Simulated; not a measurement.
**CH6AlFO: molecular dynamics (part 1 of 4)**

CH6AlFO, computed with RKS PBE0-D4/def2-SVP.

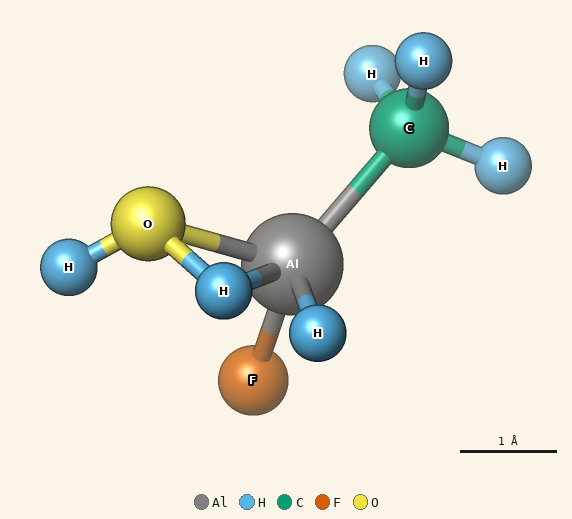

Figure 1. The input geometry (ball-and-stick view, seen at a tilt). Sticks mark near contacts. Bond lengths as drawn: Al–C 1.93 Å, Al–F 1.66 Å, Al–H 1.77 to 1.79 Å, Al–O 1.85 Å, C–H 1.09 Å and H–O 0.96 to 1.22 Å.

Input file
```yaml
crystal:
  periodic: [false, false, false]
  atoms:
    - {symbol: Al, position_ang: [-0.479260, -0.020887, -0.177862]}
    - {symbol: H, position_ang: [-0.476292, 1.686755, -0.635772]}
    - {symbol: C, position_ang: [0.378455, -0.432502, 1.502285]}
    - {symbol: F, position_ang: [-1.943870, -0.673391, -0.602808]}
    - {symbol: H, position_ang: [0.083290, 1.167155, -1.392928]}
    - {symbol: O, position_ang: [0.565084, 0.088293, -1.704139]}
    - {symbol: H, position_ang: [1.331343, 0.092762, 1.606337]}
    - {symbol: H, position_ang: [-0.250524, -0.154446, 2.352354]}
    - {symbol: H, position_ang: [0.579353, -1.505192, 1.586350]}
    - {symbol: H, position_ang: [0.212321, -0.248547, -2.533818]}
basis:
  gaussian: {orbitals: def2-SVP}
hamiltonian: {xc: pbe0, dispersion: d4}
md: {n_steps: 80, timestep: 0.5, temperature: 1000, ensemble: nvt_nose_hoover, seed: 127, initial_velocities: maxwell_boltzmann}
```

Hardware: 4 threads of Arm Neoverse V2, 23 GiB of memory available, shared host.

Run as:
```bash
dft run in.yaml --threads 4 --pin off --events-out ev --progress --plain --max-ram 9574MiB
```

The program's output
```
Functional definition: PBE0
  name "PBE0"
  cite "Adamo & Barone, J. Chem. Phys. 110, 6158 (1999) doi:10.1063/1.478522"
  cite "Perdew, Burke & Ernzerhof, Phys. Rev. Lett. 77, 3865 (1996) doi:10.1103/PhysRevLett.77.3865"
  parent pbe
  parameter a = 0.25
  parameter kappa = 0.804
  parameter beta = 0.06672455060314922
  exchange = (1 - a)*pbe_x(kappa = kappa, mu = beta*pi^2/3) + a*exact_x
  correlation = pbe_c(beta = beta)
936 factors; integrals over basis functions are off by at most 3.8e-4 eV
mean field evaluation 1: about -12473.3466 eV, gradient 6.7e1 eV
mean field evaluation 2: about -12466.4425 eV, gradient 9.0e1 eV
mean field evaluation 4: about -12481.9177 eV, gradient 3.0e0 eV
mean field evaluation 8: about -12481.9537 eV, gradient 2.1e-1 eV
mean field -12481.95374474 eV, -458.7033395471 hartree, gradient 2.7e-5 eV, S^2 0.000000; 0 other end points of the search recorded, 0 dependent functions left out
the calculation of the forces begins
reference -12481.95377486 eV, -458.7033406539 hartree; 21, 21 occupied and 69, 69 virtual orbitals, 936 factors
md step     0: t =     0.00 fs  T =  1000.0 K  F+E_penalty+E_count = -12482.07433895 eV  E_kin = 1.034080 eV  conserved = -12481.04025896 eV  (24 SCF iters)
these checks for a lower state are left out or cut short: starts, cluster_reference, orbital_swaps, neighbouring_geometries, increment
936 factors; integrals over basis functions are off by at most 3.7e-4 eV
mean field evaluation 16: about -12481.8982 eV, gradient 2.1e0 eV
mean field -12481.92577793 eV, -458.7023117859 hartree, gradient 6.1e-6 eV, S^2 0.000000; 0 other end points of the search recorded, 0 dependent functions left out
the calculation of the forces begins
reference -12481.92580804 eV, -458.7023128922 hartree; 21, 21 occupied and 69, 69 virtual orbitals, 936 factors
md step     1: t =     0.50 fs  T =   973.6 K  F+E_penalty+E_count = -12482.04641216 eV  E_kin = 1.006751 eV  conserved = -12481.03966104 eV  (28 SCF iters, 3 dispersion substeps)
[... from here on the SCF iterations and repeated set-up lines of each step are left out, up to the last step ...]
md step     2: t =     1.00 fs  T =   902.0 K  F+E_penalty+E_count = -12481.97109762 eV  E_kin = 0.932733 eV  conserved = -12481.03836605 eV  (28 SCF iters, 3 dispersion substeps)
md step     3: t =     1.50 fs  T =   803.7 K  F+E_penalty+E_count = -12481.86797041 eV  E_kin = 0.831056 eV  conserved = -12481.03692257 eV  (28 SCF iters, 3 dispersion substeps)
md step     4: t =     2.00 fs  T =   699.4 K  F+E_penalty+E_count = -12481.75910110 eV  E_kin = 0.723272 eV  conserved = -12481.03584957 eV  (28 SCF iters, 3 dispersion substeps)
md step     5: t =     2.50 fs  T =   605.3 K  F+E_penalty+E_count = -12481.66122229 eV  E_kin = 0.625897 eV  conserved = -12481.03536736 eV  (28 SCF iters, 3 dispersion substeps)
md step     6: t =     3.00 fs  T =   528.9 K  F+E_penalty+E_count = -12481.58221668 eV  E_kin = 0.546937 eV  conserved = -12481.03535111 eV  (28 SCF iters, 3 dispersion substeps)
md step     7: t =     3.50 fs  T =   471.2 K  F+E_penalty+E_count = -12481.52266229 eV  E_kin = 0.487255 eV  conserved = -12481.03551717 eV  (29 SCF iters, 3 dispersion substeps)
md step     8: t =     4.00 fs  T =   429.9 K  F+E_penalty+E_count = -12481.47999706 eV  E_kin = 0.444504 eV  conserved = -12481.03564971 eV  (29 SCF iters, 3 dispersion substeps)
md step     9: t =     4.50 fs  T =   402.8 K  F+E_penalty+E_count = -12481.45197442 eV  E_kin = 0.416488 eV  conserved = -12481.03569882 eV  (29 SCF iters, 3 dispersion substeps)
md step    10: t =     5.00 fs  T =   388.9 K  F+E_penalty+E_count = -12481.43761702 eV  E_kin = 0.402162 eV  conserved = -12481.03573327 eV  (28 SCF iters, 3 dispersion substeps)
md step    11: t =     5.50 fs  T =   387.6 K  F+E_penalty+E_count = -12481.43628523 eV  E_kin = 0.400799 eV  conserved = -12481.03583988 eV  (29 SCF iters, 3 dispersion substeps)
md step    12: t =     6.00 fs  T =   397.3 K  F+E_penalty+E_count = -12481.44647590 eV  E_kin = 0.410876 eV  conserved = -12481.03604381 eV  (29 SCF iters, 3 dispersion substeps)
md step    13: t =     6.50 fs  T =   415.6 K  F+E_penalty+E_count = -12481.46552940 eV  E_kin = 0.429796 eV  conserved = -12481.03628214 eV  (29 SCF iters, 3 dispersion substeps)
md step    14: t =     7.00 fs  T =   439.7 K  F+E_penalty+E_count = -12481.49046519 eV  E_kin = 0.454699 eV  conserved = -12481.03643859 eV  (28 SCF iters, 3 dispersion substeps)
md step    15: t =     7.50 fs  T =   467.9 K  F+E_penalty+E_count = -12481.51946788 eV  E_kin = 0.483847 eV  conserved = -12481.03643826 eV  (28 SCF iters, 3 dispersion substeps)
md step    16: t =     8.00 fs  T =   500.4 K  F+E_penalty+E_count = -12481.55287342 eV  E_kin = 0.517491 eV  conserved = -12481.03636752 eV  (28 SCF iters, 3 dispersion substeps)
md step    17: t =     8.50 fs  T =   538.3 K  F+E_penalty+E_count = -12481.59190560 eV  E_kin = 0.556616 eV  conserved = -12481.03646849 eV  (25 SCF iters, 3 dispersion substeps)
md step    18: t =     9.00 fs  T =   579.9 K  F+E_penalty+E_count = -12481.63517928 eV  E_kin = 0.599639 eV  conserved = -12481.03694054 eV  (28 SCF iters, 3 dispersion substeps)
md step    19: t =     9.50 fs  T =   618.7 K  F+E_penalty+E_count = -12481.67586256 eV  E_kin = 0.639782 eV  conserved = -12481.03773141 eV  (27 SCF iters, 3 dispersion substeps)
md step    20: t =    10.00 fs  T =   643.9 K  F+E_penalty+E_count = -12481.70248180 eV  E_kin = 0.665861 eV  conserved = -12481.03854798 eV  (27 SCF iters, 3 dispersion substeps)
md step    21: t =    10.50 fs  T =   644.5 K  F+E_penalty+E_count = -12481.70328481 eV  E_kin = 0.666472 eV  conserved = -12481.03903449 eV  (28 SCF iters, 3 dispersion substeps)
md step    22: t =    11.00 fs  T =   614.4 K  F+E_penalty+E_count = -12481.67169122 eV  E_kin = 0.635305 eV  conserved = -12481.03890699 eV  (28 SCF iters, 3 dispersion substeps)
md step    23: t =    11.50 fs  T =   556.5 K  F+E_penalty+E_count = -12481.61069184 eV  E_kin = 0.575470 eV  conserved = -12481.03803308 eV  (27 SCF iters, 3 dispersion substeps)
md step    24: t =    12.00 fs  T =   484.7 K  F+E_penalty+E_count = -12481.53473361 eV  E_kin = 0.501268 eV  conserved = -12481.03654669 eV  (26 SCF iters, 3 dispersion substeps)
md step    25: t =    12.50 fs  T =   421.4 K  F+E_penalty+E_count = -12481.46737833 eV  E_kin = 0.435782 eV  conserved = -12481.03492486 eV  (27 SCF iters, 3 dispersion substeps)
md step    26: t =    13.00 fs  T =   390.2 K  F+E_penalty+E_count = -12481.43379169 eV  E_kin = 0.403481 eV  conserved = -12481.03387278 eV  (27 SCF iters, 3 dispersion substeps)
md step    27: t =    13.50 fs  T =   406.1 K  F+E_penalty+E_count = -12481.45004716 eV  E_kin = 0.419893 eV  conserved = -12481.03395836 eV  (27 SCF iters, 3 dispersion substeps)
md step    28: t =    14.00 fs  T =   467.7 K  F+E_penalty+E_count = -12481.51475713 eV  E_kin = 0.483639 eV  conserved = -12481.03520099 eV  (27 SCF iters, 3 dispersion substeps)
md step    29: t =    14.50 fs  T =   557.3 K  F+E_penalty+E_count = -12481.60884917 eV  E_kin = 0.576250 eV  conserved = -12481.03702420 eV  (28 SCF iters, 3 dispersion substeps)
md step    30: t =    15.00 fs  T =   648.1 K  F+E_penalty+E_count = -12481.70402076 eV  E_kin = 0.670189 eV  conserved = -12481.03867266 eV  (28 SCF iters, 3 dispersion substeps)
md step    31: t =    15.50 fs  T =   715.3 K  F+E_penalty+E_count = -12481.77399752 eV  E_kin = 0.739655 eV  conserved = -12481.03966647 eV  (28 SCF iters, 3 dispersion substeps)
md step    32: t =    16.00 fs  T =   742.7 K  F+E_penalty+E_count = -12481.80209706 eV  E_kin = 0.768040 eV  conserved = -12481.03990924 eV  (28 SCF iters, 3 dispersion substeps)
md step    33: t =    16.50 fs  T =   725.4 K  F+E_penalty+E_count = -12481.78326284 eV  E_kin = 0.750137 eV  conserved = -12481.03951989 eV  (26 SCF iters, 3 dispersion substeps)
md step    34: t =    17.00 fs  T =   668.2 K  F+E_penalty+E_count = -12481.72270213 eV  E_kin = 0.690967 eV  conserved = -12481.03865426 eV  (27 SCF iters, 3 dispersion substeps)
md step    35: t =    17.50 fs  T =   583.7 K  F+E_penalty+E_count = -12481.63362255 eV  E_kin = 0.603569 eV  conserved = -12481.03745558 eV  (27 SCF iters, 3 dispersion substeps)
md step    36: t =    18.00 fs  T =   489.9 K  F+E_penalty+E_count = -12481.53487450 eV  E_kin = 0.506606 eV  conserved = -12481.03609564 eV  (25 SCF iters, 3 dispersion substeps)
md step    37: t =    18.50 fs  T =   407.5 K  F+E_penalty+E_count = -12481.44802372 eV  E_kin = 0.421407 eV  conserved = -12481.03481185 eV  (28 SCF iters, 3 dispersion substeps)
md step    38: t =    19.00 fs  T =   355.9 K  F+E_penalty+E_count = -12481.39341534 eV  E_kin = 0.368050 eV  conserved = -12481.03388529 eV  (27 SCF iters, 3 dispersion substeps)
md step    39: t =    19.50 fs  T =   349.1 K  F+E_penalty+E_count = -12481.38568917 eV  E_kin = 0.360966 eV  conserved = -12481.03355574 eV  (28 SCF iters, 3 dispersion substeps)
md step    40: t =    20.00 fs  T =   392.0 K  F+E_penalty+E_count = -12481.43010323 eV  E_kin = 0.405355 eV  conserved = -12481.03392176 eV  (28 SCF iters, 3 dispersion substeps)
md step    41: t =    20.50 fs  T =   479.5 K  F+E_penalty+E_count = -12481.52111960 eV  E_kin = 0.495793 eV  conserved = -12481.03491440 eV  (28 SCF iters, 3 dispersion substeps)
md step    42: t =    21.00 fs  T =   596.9 K  F+E_penalty+E_count = -12481.64356121 eV  E_kin = 0.617262 eV  conserved = -12481.03641477 eV  (28 SCF iters, 3 dispersion substeps)
md step    43: t =    21.50 fs  T =   722.4 K  F+E_penalty+E_count = -12481.77465677 eV  E_kin = 0.746992 eV  conserved = -12481.03844129 eV  (28 SCF iters, 3 dispersion substeps)
md step    44: t =    22.00 fs  T =   826.8 K  F+E_penalty+E_count = -12481.88454523 eV  E_kin = 0.855000 eV  conserved = -12481.04110979 eV  (27 SCF iters, 3 dispersion substeps)
md step    45: t =    22.50 fs  T =   875.1 K  F+E_penalty+E_count = -12481.93641787 eV  E_kin = 0.904887 eV  conserved = -12481.04396861 eV  (27 SCF iters, 3 dispersion substeps)
md step    46: t =    23.00 fs  T =   836.3 K  F+E_penalty+E_count = -12481.89626860 eV  E_kin = 0.864785 eV  conserved = -12481.04480713 eV  (28 SCF iters, 3 dispersion substeps)
md step    47: t =    23.50 fs  T =   716.6 K  F+E_penalty+E_count = -12481.76701565 eV  E_kin = 0.741000 eV  conserved = -12481.04015145 eV  (27 SCF iters, 3 dispersion substeps)
md step    48: t =    24.00 fs  T =   595.4 K  F+E_penalty+E_count = -12481.63211019 eV  E_kin = 0.615645 eV  conserved = -12481.03129672 eV  (28 SCF iters, 3 dispersion substeps)
md step    49: t =    24.50 fs  T =   590.9 K  F+E_penalty+E_count = -12481.62397890 eV  E_kin = 0.611020 eV  conserved = -12481.02843260 eV  (27 SCF iters, 3 dispersion substeps)
md step    50: t =    25.00 fs  T =   737.2 K  F+E_penalty+E_count = -12481.78231000 eV  E_kin = 0.762315 eV  conserved = -12481.03620112 eV  (27 SCF iters, 3 dispersion substeps)
md step    51: t =    25.50 fs  T =   935.3 K  F+E_penalty+E_count = -12481.99477591 eV  E_kin = 0.967174 eV  conserved = -12481.04474448 eV  (27 SCF iters, 3 dispersion substeps)
md step    52: t =    26.00 fs  T =  1062.9 K  F+E_penalty+E_count = -12482.12746567 eV  E_kin = 1.099132 eV  conserved = -12481.04659848 eV  (28 SCF iters, 3 dispersion substeps)
md step    53: t =    26.50 fs  T =  1076.1 K  F+E_penalty+E_count = -12482.13690372 eV  E_kin = 1.112727 eV  conserved = -12481.04364128 eV  (26 SCF iters, 3 dispersion substeps)
md step    54: t =    27.00 fs  T =  1002.0 K  F+E_penalty+E_count = -12482.05532379 eV  E_kin = 1.036142 eV  conserved = -12481.03981124 eV  (29 SCF iters, 3 dispersion substeps)
md step    55: t =    27.50 fs  T =   889.7 K  F+E_penalty+E_count = -12481.93539253 eV  E_kin = 0.920044 eV  conserved = -12481.03703890 eV  (26 SCF iters, 3 dispersion substeps)
md step    56: t =    28.00 fs  T =   779.1 K  F+E_penalty+E_count = -12481.81852986 eV  E_kin = 0.805642 eV  conserved = -12481.03552055 eV  (28 SCF iters, 3 dispersion substeps)
md step    57: t =    28.50 fs  T =   694.2 K  F+E_penalty+E_count = -12481.72909109 eV  E_kin = 0.717809 eV  conserved = -12481.03475530 eV  (29 SCF iters, 3 dispersion substeps)
md step    58: t =    29.00 fs  T =   648.1 K  F+E_penalty+E_count = -12481.68023623 eV  E_kin = 0.670218 eV  conserved = -12481.03426843 eV  (29 SCF iters, 3 dispersion substeps)
md step    59: t =    29.50 fs  T =   649.2 K  F+E_penalty+E_count = -12481.68030840 eV  E_kin = 0.671343 eV  conserved = -12481.03398034 eV  (28 SCF iters, 3 dispersion substeps)
md step    60: t =    30.00 fs  T =   701.4 K  F+E_penalty+E_count = -12481.73377230 eV  E_kin = 0.725324 eV  conserved = -12481.03427241 eV  (28 SCF iters, 3 dispersion substeps)
md step    61: t =    30.50 fs  T =   799.3 K  F+E_penalty+E_count = -12481.83558477 eV  E_kin = 0.826533 eV  conserved = -12481.03578656 eV  (29 SCF iters, 3 dispersion substeps)
md step    62: t =    31.00 fs  T =   919.6 K  F+E_penalty+E_count = -12481.96218626 eV  E_kin = 0.950973 eV  conserved = -12481.03900273 eV  (28 SCF iters, 3 dispersion substeps)
md step    63: t =    31.50 fs  T =  1016.7 K  F+E_penalty+E_count = -12482.06591280 eV  E_kin = 1.051334 eV  conserved = -12481.04356069 eV  (28 SCF iters, 3 dispersion substeps)
md step    64: t =    32.00 fs  T =  1031.4 K  F+E_penalty+E_count = -12482.08349757 eV  E_kin = 1.066523 eV  conserved = -12481.04721964 eV  (27 SCF iters, 3 dispersion substeps)
md step    65: t =    32.50 fs  T =   927.3 K  F+E_penalty+E_count = -12481.97294926 eV  E_kin = 0.958932 eV  conserved = -12481.04547166 eV  (26 SCF iters, 3 dispersion substeps)
md step    66: t =    33.00 fs  T =   748.0 K  F+E_penalty+E_count = -12481.77709231 eV  E_kin = 0.773444 eV  conserved = -12481.03614205 eV  (27 SCF iters, 3 dispersion substeps)
md step    67: t =    33.50 fs  T =   624.4 K  F+E_penalty+E_count = -12481.64040121 eV  E_kin = 0.645687 eV  conserved = -12481.02806898 eV  (28 SCF iters, 3 dispersion substeps)
md step    68: t =    34.00 fs  T =   657.2 K  F+E_penalty+E_count = -12481.67771068 eV  E_kin = 0.679595 eV  conserved = -12481.03228678 eV  (27 SCF iters, 3 dispersion substeps)
md step    69: t =    34.50 fs  T =   796.4 K  F+E_penalty+E_count = -12481.83054637 eV  E_kin = 0.823546 eV  conserved = -12481.04211300 eV  (27 SCF iters, 3 dispersion substeps)
md step    70: t =    35.00 fs  T =   912.2 K  F+E_penalty+E_count = -12481.95298027 eV  E_kin = 0.943285 eV  conserved = -12481.04592418 eV  (27 SCF iters, 3 dispersion substeps)
md step    71: t =    35.50 fs  T =   935.6 K  F+E_penalty+E_count = -12481.97366536 eV  E_kin = 0.967513 eV  conserved = -12481.04359585 eV  (27 SCF iters, 3 dispersion substeps)
md step    72: t =    36.00 fs  T =   881.3 K  F+E_penalty+E_count = -12481.91264112 eV  E_kin = 0.911302 eV  conserved = -12481.03998173 eV  (27 SCF iters, 3 dispersion substeps)
md step    73: t =    36.50 fs  T =   792.2 K  F+E_penalty+E_count = -12481.81704699 eV  E_kin = 0.819196 eV  conserved = -12481.03760439 eV  (29 SCF iters, 3 dispersion substeps)
md step    74: t =    37.00 fs  T =   701.5 K  F+E_penalty+E_count = -12481.72102995 eV  E_kin = 0.725388 eV  conserved = -12481.03639769 eV  (26 SCF iters, 3 dispersion substeps)
md step    75: t =    37.50 fs  T =   627.6 K  F+E_penalty+E_count = -12481.64290762 eV  E_kin = 0.648961 eV  conserved = -12481.03560455 eV  (29 SCF iters, 3 dispersion substeps)
md step    76: t =    38.00 fs  T =   582.5 K  F+E_penalty+E_count = -12481.59472432 eV  E_kin = 0.602338 eV  conserved = -12481.03487931 eV  (29 SCF iters, 3 dispersion substeps)
md step    77: t =    38.50 fs  T =   576.5 K  F+E_penalty+E_count = -12481.58723300 eV  E_kin = 0.596176 eV  conserved = -12481.03436309 eV  (28 SCF iters, 3 dispersion substeps)
md step    78: t =    39.00 fs  T =   616.6 K  F+E_penalty+E_count = -12481.62788443 eV  E_kin = 0.637608 eV  conserved = -12481.03443414 eV  (28 SCF iters, 3 dispersion substeps)
md step    79: t =    39.50 fs  T =   700.8 K  F+E_penalty+E_count = -12481.71507759 eV  E_kin = 0.724639 eV  conserved = -12481.03555167 eV  (29 SCF iters, 3 dispersion substeps)
these checks for a lower state are left out or cut short: starts, cluster_reference, orbital_swaps, neighbouring_geometries, increment
936 factors; integrals over basis functions are off by at most 7.8e-4 eV
mean field evaluation 640: about -12481.7182 eV, gradient 8.0e-6 eV
mean field -12481.71815217 eV, -458.6946816797 hartree, gradient 8.0e-6 eV, S^2 0.000000; 0 other end points of the search recorded, 0 dependent functions left out
the calculation of the forces begins
reference -12481.71818164 eV, -458.6946827629 hartree; 21, 21 occupied and 69, 69 virtual orbitals, 936 factors
936 factors; integrals over basis functions are off by at most 7.8e-4 eV
mean field -12481.71815217 eV, -458.6946816797 hartree, gradient 8.0e-6 eV, S^2 0.000000; 1 other end points of the search recorded, 0 dependent functions left out
the calculation of the forces begins
reference -12481.71818164 eV, -458.6946827629 hartree; 21, 21 occupied and 69, 69 virtual orbitals, 936 factors
md step    80: t =    40.00 fs  T =   811.8 K  F+E_penalty+E_count = -12481.83137318 eV  E_kin = 0.839483 eV  conserved = -12481.03811355 eV  (25 SCF iters, 3 dispersion substeps)
```

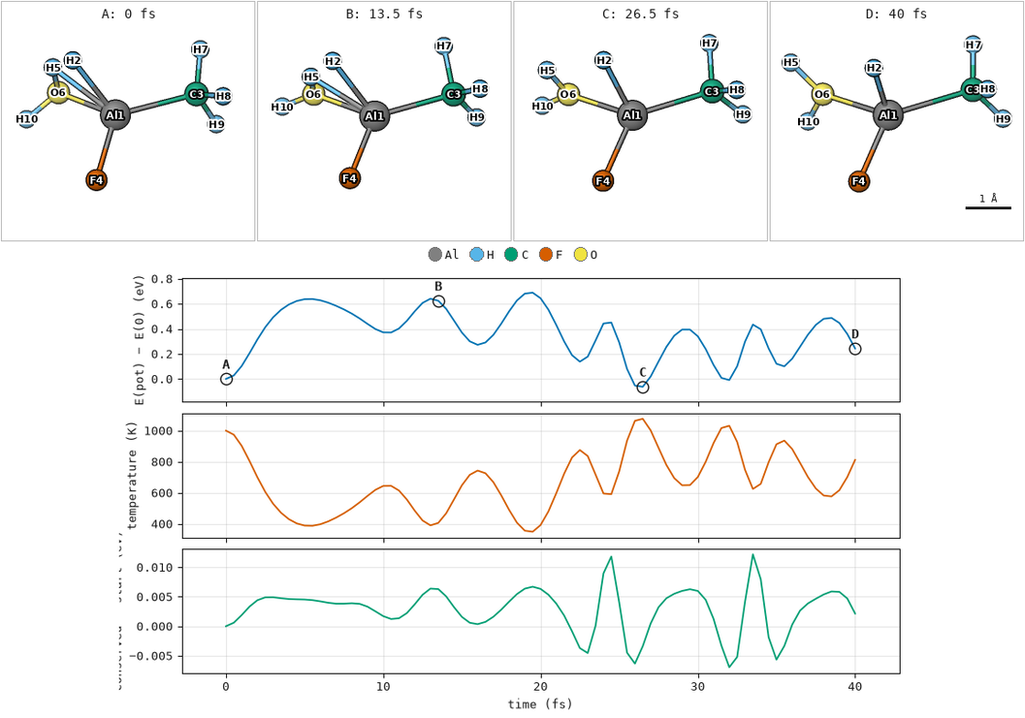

Figure 2. Frames of the molecular dynamics (ball-and-stick, seen at a tilt) above the curves, on which the letters mark them. The trajectory kept here has 81 frames over 40 fs. The temperature starts at 1000 K, ranges from 349 to 1076 K and averages 767 K over the second half. The potential energy ends 0.243 eV above its first value. The conserved quantity stays within 0.019 eV. After an unweighted best fit of the last frame on the first, the root-mean-square displacement is 0.50 Å, and H5 has moved furthest (1.03 Å).
